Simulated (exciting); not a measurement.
The S L₂,₃ edge of atom 2 in SnS, space group Fm-3m, with 6 Sn at 2.90 Å (octahedral, site symmetry m-3m), was computed at 2 levels: exchange and screened direct term (singlet BSE) and independent particles. Common settings: exciting, all-electron LAPW+lo, LDA, 4×4×4 shifted k points, 19 conduction bands, |G+q| up to 3 bohr⁻¹ (2.5 in the exchange term), full RPA screening with nempty = 41, Lorentzian half width 0.45 eV.

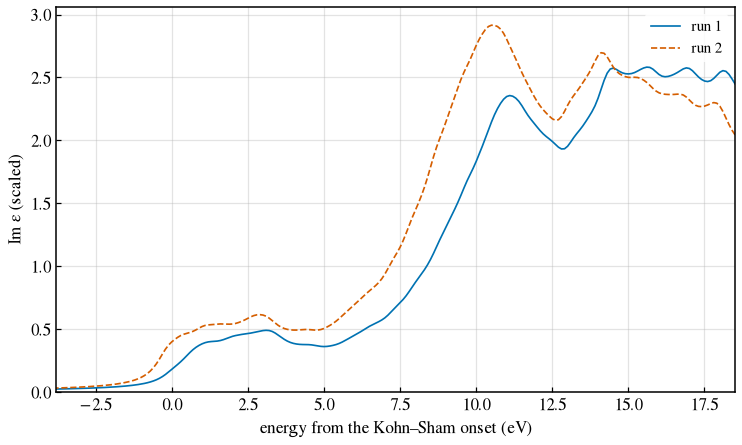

Energy from the Kohn–Sham onset, core level to the lowest empty state found on the meshes used; all runs on one relative scale.

Q: Which run is which, and why?

Run 1: independent particles; highest local maximum in the window at 15.6 eV. Run 2: exchange and screened direct term (singlet BSE); highest local maximum in the window at 10.5 eV. The attractive direct term pulls weight down: the curves pass 0.44 at 2.0 and 0.3 eV in the order of the runs. Fine structure above the first lines is partly noise of the 64-point mesh.

Wall times in the study that this comes from, which may hold more runs than are used here (exciting, LDA, LAPW, SnS, 2 atoms, k-mesh 4×4×4), on shared hosts:

| run | empty bands | hardware | runs | wall time |
| --- | --- | --- | --- | --- |
| SCF | – | 4 MPI ranks of Arm Neoverse V1 | 2 | 14 to 15 s each |
| core-level BSE | 19 | 4 MPI ranks of Arm Neoverse V1 | 1 | 14 min |
| independent-particle core spectrum, from stored matrix elements | 19 | 4 threads of Arm Neoverse V1 | 1 | 1.5 s |

Each time is that of one step. Some steps read the files of earlier runs, which need not all be listed here.

[Hosts, paths, dates, database ids (printed as entryN), source tags and the programs' standing remarks are cut or masked in the printed files.]
